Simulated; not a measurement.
# Magnetic order in a calculation of GdRuC₂

GdRuC₂ in the orthorhombic space group Cmcm. Collinear spins, PBEsol+U. Red arrows stand for moments up, blue ones for moments down; the arrows' direction in space is only a way to draw them. Other atoms are drawn small. Thin lines mark a cell that repeats in the calculation.

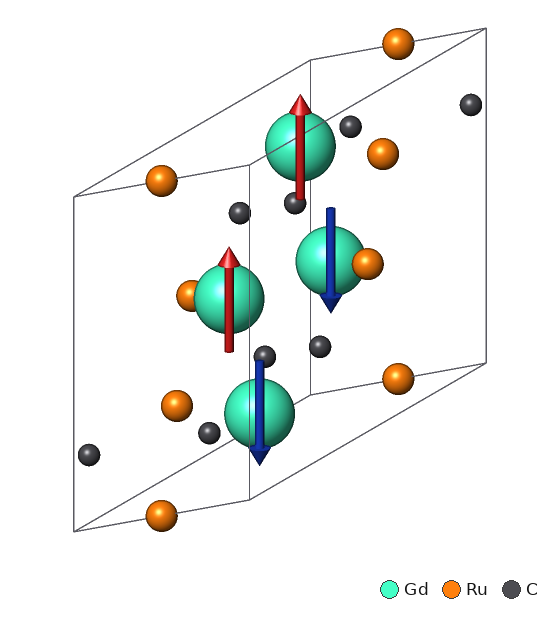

The Gd atoms carry 6.96 μB each, as the program attributes them to the atoms. Counted once each, as many moments point up as down, so the order is antiferromagnetic. Seen from any one Gd atom, of the 4 Gd at 3.62 Å, 2 are parallel and 2 antiparallel; of the 2 Gd at 4.28 Å, 1 is parallel and 1 antiparallel; both Gd at 4.37 Å are parallel. One run doesn't tell whether another order has a lower energy.

Run time: 1.7 min on 4 threads of Intel Xeon at 2.60GHz (Ice Lake), shared host (SCF, PBEsol+U, spin-polarised, GdRuC2, 16 atoms, k-mesh 9×9×9, cutoff 420 eV).
